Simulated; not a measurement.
# Infrared lines of CsCaBr₃

CsCaBr₃ (space group Pm3̄m, No. 221), a = 5.526 Å. The modes were computed with LDA by linear response (a plane-wave cutoff of 816 eV and 4 × 4 × 4 k-points), at the computed lattice constants. Each line is drawn with a width of 8 cm⁻¹, chosen for the plot; the lines are those of transverse modes, and the longitudinal ones of polar modes lie higher.

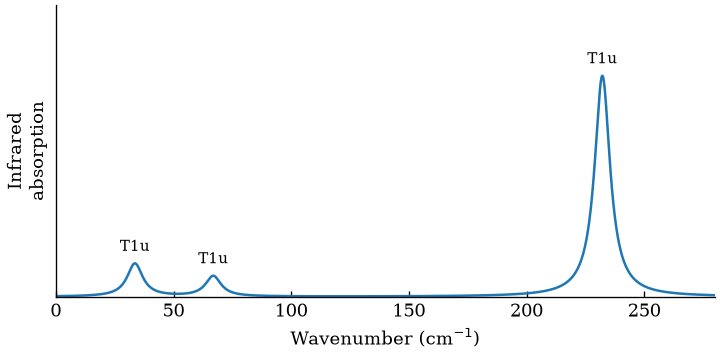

Of the 15 modes at the zone centre three are acoustic. The other 12 lie at four frequencies. In the infrared spectrum the T1u mode at 232.2 cm⁻¹ stands out. The vibrations raise the dielectric constant from 3.31 (electrons alone) to 12.92.

| frequency (cm⁻¹) | modes | symmetry | infrared (strongest = 100) |
| --- | --- | --- | --- |
| 33.6 | 3 | T1u | 15 |
| 36.0 | 3 | T2u | 0 |
| 66.9 | 3 | T1u | 9.2 |
| 232.2 | 3 | T1u | 100 |

The run says nothing on whether this crystal structure is the stable one.

Run time: 78 s on 4 threads of Arm Neoverse V1, shared host (DFPT phonons, LDA, CsCaBr3, 5 atoms, k-mesh 4×4×4, cutoff 816.3 eV).
